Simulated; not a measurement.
## Geometry relaxation, with input and output: Zr8PS14 (part 1 of 4)

Zr8PS14 (defect cell, 23 atoms in the cell), computed with DFT PBE, scalar-relativistic, plane waves, PAW, spin-polarised.

The structure derives from a Materials Project entry. It belongs to a series of runs on one base structure; here: P on a S site beside a S vacancy, charge +0, atoms relaxed.

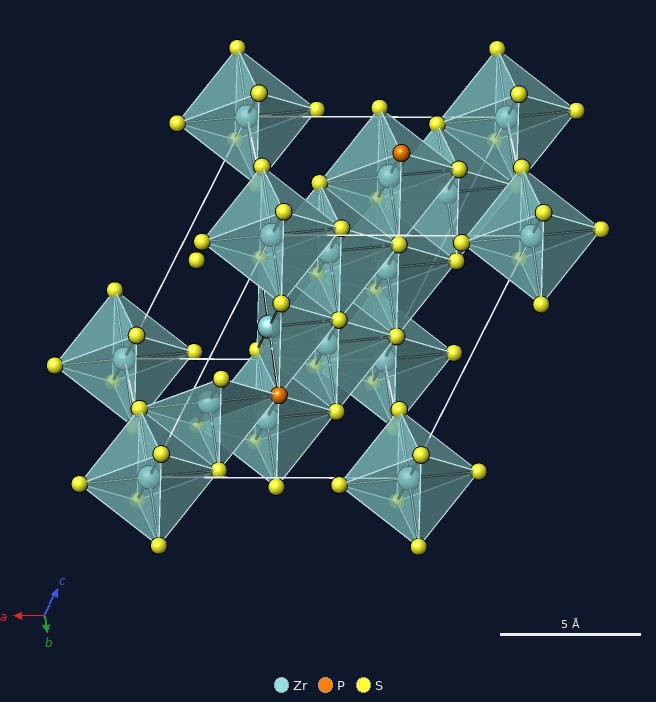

Fig. 1: The starting structure (polyhedral view of the cell of the calculation, seen at an oblique angle; polyhedra are completed across the faces of the cell). An atom can appear more than once, as a periodic image.

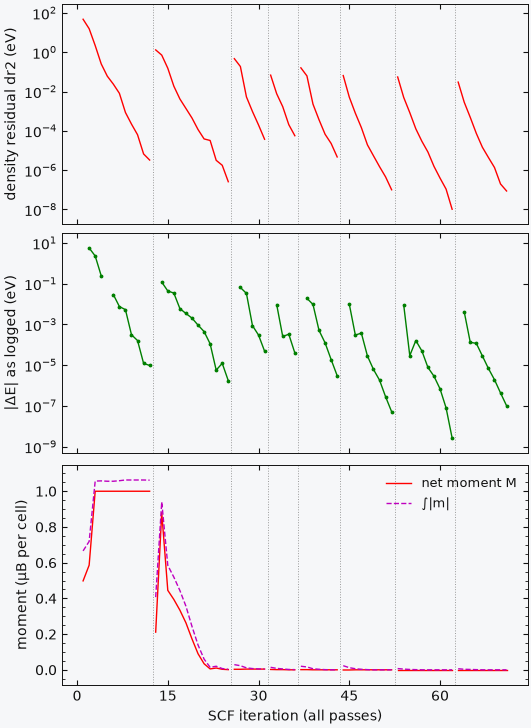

Fig. 2: Convergence of the self-consistent field: density residual dr2, size of the energy change and magnetic moment against the SCF iteration. The dotted lines part the SCF passes of the relaxation: geometry steps, rejected trials and re-solves on a re-selected basis. The 8 passes take 5 to 13 iterations each, 71 in all. The net moment goes from 0.5 to 0.0 μB per cell, with excursions between 0.0 and 1.0 on the way, and ∫|m| falls to zero.

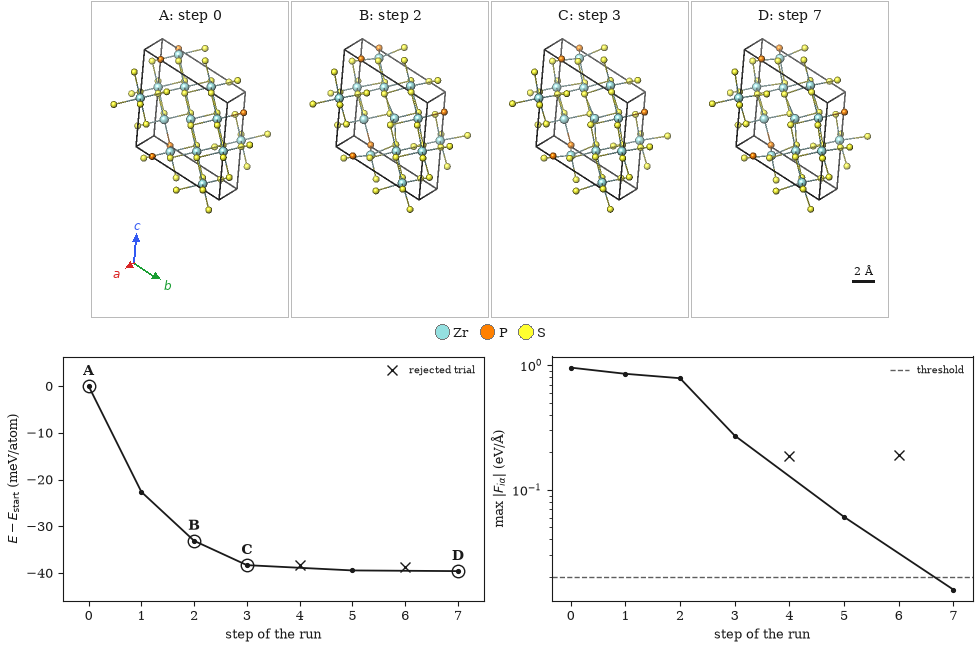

Fig. 3: Frames of the relaxation (ball-and-stick view of the cell of the calculation (origin shifted), with bonded neighbours outside it, seen slightly off an axis) above the curves, on which the letters mark them (the first geometry is step 0 here and step 1 in the log).

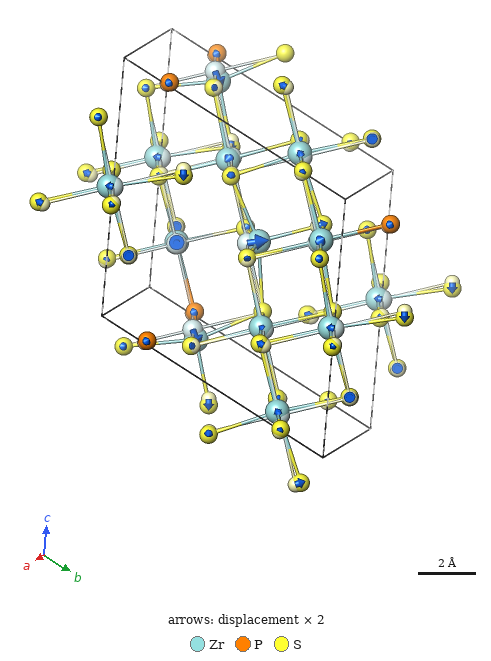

Fig. 4: Start (faint) and end (solid) with the displacements as blue arrows, magnified 2 times (ball-and-stick view of the cell of the calculation (origin shifted), with bonded neighbours outside it, seen slightly off an axis). Over 7 geometry steps the energy falls by 39.6 meV per atom. The largest force component goes from 0.96 to 0.016 eV/Å. The line search rejected the trial steps at points 4, 6 (counted from 0) and went back. The largest move is that of Zr5, 0.40 Å. By element the largest moves are Zr 0.40 Å, S 0.21 Å, P 0.12 Å. The cell doesn't change. Distances before and after: Zr5–S16 2.574 → 2.370 Å, Zr6–S13 2.574 → 2.393 Å, Zr7–S14 2.574 → 2.408 Å, Zr2–S20 2.574 → 2.720 Å. Among the angles that change: Zr5–S12–Zr7 91.4° → 113.1°, S12–Zr5–S20 180.0° → 159.9°, Zr6–P9–Zr7 91.4° → 111.0°. (Atoms are counted from 1 in the order of the input.)

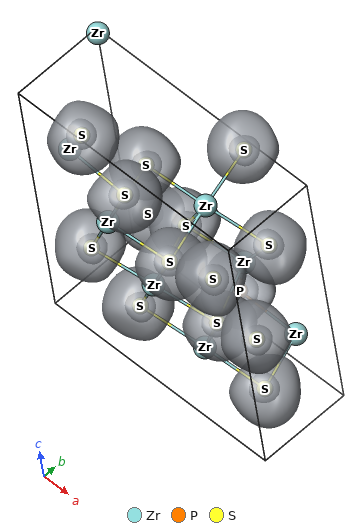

Fig. 5: Isosurface of the electron localisation function at 0.7 (grey), seen slightly off an axis. Only the valence region is drawn (cores and ρ < 0.01 e/Å³ removed). Sticks mark near contacts. The outline is the calculation cell. Along the contacts the grid gives the following. Zr–S (2.37 Å): the ELF is about 0.45 at the midpoint. Zr–P (2.53 Å): the ELF is about 0.45 at the midpoint. The fields are those of the smooth PAW valence density.

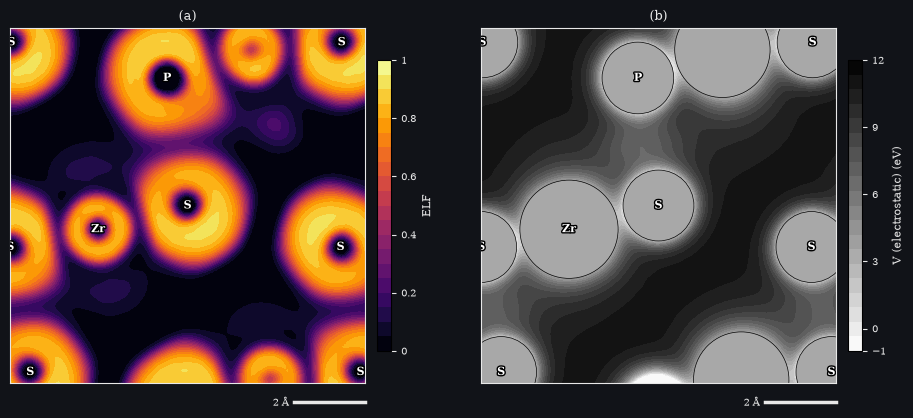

Fig. 6: (a) electron localisation function; (b) electrostatic potential (local pseudopotential plus Hartree) felt by an electron on the (001) plane of the calculation cell. Grey discs, where drawn, cover atomic cores. The section cuts through Zr, P and S sites. Zr–S (2.52 Å): the ELF is about 0.40 at the midpoint (no shared pair; the contact is polar). Zr–S (2.52 Å): the ELF is about 0.40 at the midpoint; a polar contact without a shared pair, in a metal. Zr–S (2.61 Å): the ELF is about 0.35 at the midpoint; no shared pair; the contact is polar. The strong features right at Zr lie inside the PAW spheres (semicore, d or f shells) and say nothing about bonding. Outside the cores the potential energy rises away from the atoms and is highest about 2.2 Å from the nearest atoms; outside the discs it spans about 12 eV, and its zero is arbitrary.

The input and output of the run follow.

Input file:
```yaml
crystal:
  lattice:
    - [5.5278124674, -3.1914840161, 6.7579086874]
    - [5.5278124674, -3.1914840161, -6.7579086874]
    - [-1.8426041558, 9.5744520483, 0.0]
  atoms:
    - { symbol: Zr, position: [0.0, 0.0, 0.0] }
    - { symbol: Zr, position: [0.5, 0.5, 0.0] }
    - { symbol: Zr, position: [0.375, 0.375, 0.25] }
    - { symbol: Zr, position: [0.25, 0.25, 0.5] }
    - { symbol: Zr, position: [0.125, 0.125, 0.75] }
    - { symbol: Zr, position: [0.875, 0.875, 0.25] }
    - { symbol: Zr, position: [0.75, 0.75, 0.5] }
    - { symbol: Zr, position: [0.625, 0.625, 0.75] }
    - { symbol: P, position: [0.6011751479, 0.8154915188, 0.25], spin: 1.0 }
    - { symbol: S, position: [0.1011751479, 0.3154915188, 0.25] }
    - { symbol: S, position: [0.9761751479, 0.1904915188, 0.5] }
    - { symbol: S, position: [0.8511751479, 0.0654915188, 0.75] }
    - { symbol: S, position: [0.7261751479, 0.9404915188, 0.0] }
    - { symbol: S, position: [0.4761751479, 0.6904915188, 0.5] }
    - { symbol: S, position: [0.3511751479, 0.5654915188, 0.75] }
    - { symbol: S, position: [0.2261751479, 0.4404915188, 0.0] }
    - { symbol: S, position: [0.1488248521, 0.9345084812, 0.25] }
    - { symbol: S, position: [0.6488248521, 0.4345084812, 0.25] }
    - { symbol: S, position: [0.5238248521, 0.3095084812, 0.5] }
    - { symbol: S, position: [0.3988248521, 0.1845084812, 0.75] }
    - { symbol: S, position: [0.2738248521, 0.0595084812, 0.0] }
    - { symbol: S, position: [0.8988248521, 0.6845084812, 0.75] }
    - { symbol: S, position: [0.7738248521, 0.5595084812, 0.0] }
basis:
  ecutwfc: 420
  xc_grid: 2
kpoints:
  mp_grid: { grid: [2, 2, 2], shift: [0.5, 0.5, 0.5] }
hamiltonian:
  xc: pbe
scf:
  occupations: { method: gaussian, width: 0.02 }
output:
  forces: true
  stress: false
  eigenvalues: true
  populations: true
  write_density: true
  write_potential: true
  elf: true
  volumetric_format: npy
magnetization:
  spin_polarized: true
relax:
  adjacent_minimum: "off"
  f_tol: 0.02
  max_steps: 60
```

Launched with:
```bash
dft run input.yaml --threads 4 --pin off --max-ram 10240MiB --backend cpu --events-out ev --progress --plain --runs-dir out
```

What the program printed:
```
Engine: dft, x86_64-unknown-linux-gnu
Pseudopotentials: kind: paw
Pseudopotential: Zr, paw, valence charge 12, recommended cutoff 420 eV (normal), Zr.paw
Pseudopotential: P, paw, valence charge 5, recommended cutoff 420 eV (normal), P.paw
Pseudopotential: S, paw, valence charge 6, recommended cutoff 420 eV (normal), S.paw
Functional definition: PBE
  parameter kappa = 0.804
  parameter beta = 0.06672455060314922
  exchange = pbe_x(kappa = kappa, mu = beta*pi^2/3)
  correlation = pbe_c(beta = beta)
Crystal: 23 atoms, lattice volume = 635.853 Å³
Basis set: ecut = 420 eV, 12415 PW (Γ), exchange–correlation on 128×128×144 points (8 copies of the dense FFT grid, shifted against one another)
Bands: 116, of which v1, the nominal top of the filled ones, is band 93 counted from 1 (92 counted from 0)
Symmetry: 1 space group operations
Space group: P1 (ITA 1), of the structure as read, at distance tolerance 8.6e-5 Å
Magnetic group: BNS 1.1 (UNI 1), of the structure as read, at distance tolerance 8.6e-5 Å
k-points: 4 of 8 (time reversal used)
Non-local potential: Zr, projectors of the file, l = 0: 3, l = 1: 2, l = 2: 2, l = 3: 2
Non-local potential: P, projectors of the file, l = 0: 2, l = 1: 2, l = 2: 2
Non-local potential: S, projectors of the file, l = 0: 2, l = 1: 2, l = 2: 2
PAW form: soft (Blöchl's): semilocal exchange-correlation on the pseudo side does not see the compensation charge
PAW one-centre angular grid: Zr, 590 points (default); XC on 64 Gauss nodes
PAW one-centre angular grid: P, 110 points (default); XC on 64 Gauss nodes
PAW one-centre angular grid: S, 110 points (default); XC on 64 Gauss nodes
Initial density: superposition of atomic densities (chi_scale 0.1, normalization cell, long waves kept (reshape's long-wave potential 0.16 eV rms))
Starting moments: Σ|m| = 1 μB on 1 of 23 sites
Initial wavefunctions: pseudopotential atomic-orbital guess
Functional: x = pbe(κ = 0.804, μ = 0.2195149727645171), c = pbe(β = 0.06672455060314922)
SCF iter   1: F=—  HF=-46895.677678 eV  |F-HF|=—  |Δ(HF+E_count)|=         —  Δρ=2.28e-2 (↑2.20e-2 ↓2.28e-2)  dr2=4.76e1  dr2_m=4.77e-2  M=0.498 μB ∫|m|=0.666 μB  β_m=0.30  ethr=3.10e-3  ⟨swp⟩=7.0  Hψ=3771  notcnv=0
Mixer restart at iter 1: flushing history
preconditioner: auto → Resta (q_TF=auto, 2.221 Å⁻¹)  ε∞=7.2  [insulator: Δε(μ)=0.034 eV  Ē_g=6.497 eV  σ=0.020 eV  W_gap=0.50  n_scr=120 (ndim 8)  ℏωp=16.2 eV  f_vac=0.107  D(μ)=16.90/eV (n_scr^D=120)  ε∞_Penn≈7.2]
spin=Collinear: Resta preconditioning applied to the charge; magnetization (m = ρ↑ − ρ↓) channel mixes plain (no charge-response kernel on spin).
SCF iter   2: F=—  HF=-46889.998126 eV  |F-HF|=—  |Δ(HF+E_count)|=    5.68e0  Δρ=1.40e-2 (↑1.32e-2 ↓1.40e-2)  dr2=1.57e1  dr2_m=3.48e-2  M=0.586 μB ∫|m|=0.719 μB  β_m=0.47  ethr=3.10e-3  ⟨swp⟩=3.0  Hψ=1540  notcnv=0  defer=130
SCF iter   3: F=—  HF=-46887.693197 eV  |F-HF|=—  |Δ(HF+E_count)|=    2.30e0  Δρ=5.69e-3 (↑5.32e-3 ↓5.69e-3)  dr2=2.18e0  dr2_m=2.09e-2  M=1.000 μB ∫|m|=1.057 μB  β_m=0.58  ethr=3.10e-3  ⟨swp⟩=2.0  Hψ=1358  notcnv=0  defer=130
SCF iter   4: F=—  HF=-46887.451188 eV  |F-HF|=—  |Δ(HF+E_count)|=   2.42e-1  Δρ=2.30e-3 (↑2.18e-3 ↓2.30e-3)  dr2=2.52e-1  dr2_m=3.63e-3  M=1.000 μB ∫|m|=1.058 μB  β_m=0.75  ethr=1.18e-3  ⟨swp⟩=2.6  Hψ=1363  notcnv=0  defer=130
SCF iter   5: F=—  HF=-46887.475371 eV  |F-HF|=—  |Δ(HF+E_count)|=         —  Δρ=1.07e-3 (↑1.07e-3 ↓8.70e-4)  dr2=6.03e-2  dr2_m=4.32e-4  M=1.000 μB ∫|m|=1.056 μB  β_m=0.75  ethr=1.36e-4  ⟨swp⟩=3.0  Hψ=1527  notcnv=0  defer=138
Mixer restart at iter 5: flushing history
SCF iter   6: F=—  HF=-46887.504648 eV  |F-HF|=—  |Δ(HF+E_count)|=   2.93e-2  Δρ=5.66e-4 (↑5.66e-4 ↓4.73e-4)  dr2=2.37e-2  dr2_m=1.31e-4  M=1.000 μB ∫|m|=1.056 μB  β_m=0.85  ethr=3.26e-5  ⟨swp⟩=2.2  Hψ=1356  notcnv=0  defer=138
SCF iter   7: F=—  HF=-46887.512206 eV  |F-HF|=—  |Δ(HF+E_count)|=   7.56e-3  Δρ=3.28e-4 (↑3.28e-4 ↓2.94e-4)  dr2=8.08e-3  dr2_m=2.73e-5  M=1.000 μB ∫|m|=1.059 μB  β_m=0.93  ethr=1.28e-5  ⟨swp⟩=2.0  Hψ=1331  notcnv=0  defer=138
SCF iter   8: F=—  HF=-46887.517524 eV  |F-HF|=—  |Δ(HF+E_count)|=   5.32e-3  Δρ=1.14e-4 (↑1.14e-4 ↓9.96e-5)  dr2=8.56e-4  dr2_m=2.38e-6  M=1.000 μB ∫|m|=1.063 μB  β_m=0.96  ethr=4.37e-6  ⟨swp⟩=2.0  Hψ=1345  notcnv=0  defer=138
SCF iter   9: F=—  HF=-46887.517835 eV  |F-HF|=—  |Δ(HF+E_count)|=   3.11e-4  Δρ=5.07e-5 (↑5.07e-5 ↓4.93e-5)  dr2=2.19e-4  dr2_m=1.97e-7  M=1.000 μB ∫|m|=1.063 μB  β_m=0.97  ethr=4.63e-7  ⟨swp⟩=3.0  Hψ=1346  notcnv=0  defer=138
SCF iter  10: F=—  HF=-46887.517997 eV  |F-HF|=—  |Δ(HF+E_count)|=   1.62e-4  Δρ=2.97e-5 (↑2.97e-5 ↓2.89e-5)  dr2=6.31e-5  dr2_m=1.23e-7  M=1.000 μB ∫|m|=1.063 μB  β_m=0.88  ethr=1.18e-7  ⟨swp⟩=2.5  Hψ=1304  notcnv=0  defer=138
SCF iter  11: F=—  HF=-46887.518009 eV  |F-HF|=—  |Δ(HF+E_count)|=   1.23e-5  Δρ=9.96e-6 (↑8.79e-6 ↓9.96e-6)  dr2=6.64e-6  dr2_m=7.53e-8  M=1.000 μB ∫|m|=1.063 μB  β_m=0.94  ethr=3.41e-8  ⟨swp⟩=2.0  Hψ=1300  notcnv=0  defer=138
SCF iter  12: F=-46887.518017 eV  HF=-46887.518019 eV  |F-HF|=1.78e-6  |Δ(HF+E_count)|=   9.68e-6  Δρ=6.15e-6 (↑6.15e-6 ↓5.13e-6)  dr2=3.25e-6  dr2_m=6.38e-9  M=1.000 μB ∫|m|=1.062 μB  ethr=3.59e-9  ⟨swp⟩=18.1  Hψ=8776  notcnv=0
SCF 1 converged in 12 iterations: F = -46887.518017 eV  dr2 = 3.25e-6
  greatest PAW one-centre occupation: 0.996 electrons in one spin orbital (limit 2), on the Zr atom at site 5 (counted from 0), in its partial waves of l = 0
relax step   1: F+E_penalty+E_count = -46887.51801734 eV  Δ(F+E_penalty+E_count) = +0.000e0 eV  max|allowed force component| = 9.577e-1 eV/Å  Δτ_max = 0.0000 Å  (12 SCF iters, dr2 threshold 1.00e-5 eV, accepted)
Initial density: handed on by an earlier stage of this run
Starting moments: Σ|m| = 1 μB on 1 of 23 sites; this step starts from the density that it was given
Initial wavefunctions: those handed on with the density
iter 1 solved again at ethr=7.05e-4 eV; its pass at ethr=3.10e-3 eV (dr2=1.31e0 eV) is discarded
```

The PBE relaxation behind this (23 atoms in its input) took 2.6 min on 4 threads of Intel Xeon 6975P-C (Granite Rapids), with a peak memory of 2 GiB. The host was shared with other jobs. The program was a development build.
